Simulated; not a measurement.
# InSe: electron bands

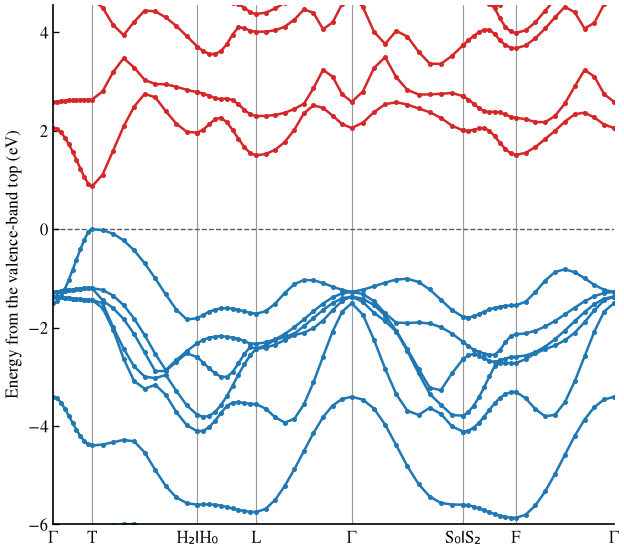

InSe (space group R3m, No. 160); a = 4.000 Å and c = 25.320 Å. These bands were computed with r²SCAN (a plane-wave cutoff of 500 eV and 6 × 6 × 6 k-points). Dots are the computed points. Zero is the top of the valence band.

Both band edges lie at T on this path. The smallest gap on the path, 0.87 eV, is a vertical one to within 0.01 eV. Spin–orbit coupling is left out; with In in the crystal it would split and shift some of these bands, gaps included.

The run (SCF and bands, r2SCAN, InSe, 4 atoms, k-mesh 6×6×6, cutoff 500 eV) took 7.2 s on 1 × NVIDIA H100 80GB HBM3 (shared by up to 6 runs) with 3 threads of AMD EPYC 7R13 (Zen 3), shared host.
